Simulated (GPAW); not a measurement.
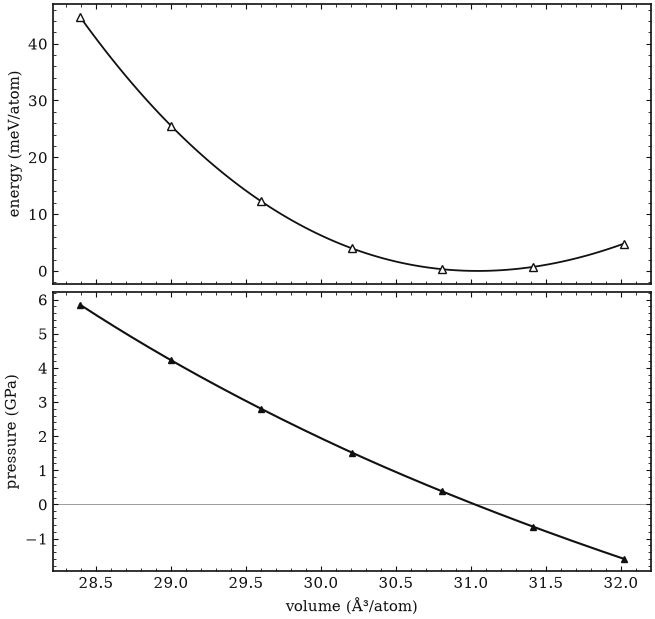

The figure shows the energy and pressure against volume for Sb, space group R-3m (No. 166).

Cell as given: a = 4.507 Å, b = 4.507 Å, c = 4.507 Å, α = 57.11°, β = 57.11°, γ = 57.11°; 2 atoms.

How it was computed, with GPAW 26.7.0: PAW DFT in plane waves, on a grid or in atomic orbitals, no spin polarisation; energies at scaled volumes of the given cell, shape and fractions fixed, counted from the fit's minimum, third-order Birch-Murnaghan fit. Level: r2SCAN.

k mesh 6×6×6; occupations Fermi–Dirac; smearing width 0.05 eV; potentials GPAW PAW data sets (gpaw data 1.2.1); wave cutoff 600 eV; program settings basis pw.

Give the fitted equation-of-state parameters.

A third-order Birch–Murnaghan fit gives V0 = 31.05 Å³/atom, B0 = 53.4 GPa and B′ = 4.7.

What does the pressure do across the range?

It falls from 5.85 GPa at volume 28.39 Å³/atom to −1.59 GPa at 32.02 Å³/atom, and changes sign near 31.03 Å³/atom.

Limits of the calculation: the fit and the printed pressures don't fully agree, or the minimum lies near the end of the range; shape and atomic fractions are frozen while scaling, which makes layered, chain and framework solids too stiff.

The computed values:

```
volume (Å³/atom)  energy (meV/atom)  pressure (GPa)
           28.39              44.72            5.85
           29.00              25.59            4.23
           29.60              12.24            2.80
           30.21               4.01            1.52
           30.81               0.30            0.38
           31.41               0.69           -0.65
           32.02               4.80           -1.59
```

Cost: the r2SCAN equation of state behind this (2 atoms in its input) took 5.4 min of wall time on 4 MPI ranks of Arm Neoverse V2. The host was shared with other jobs.
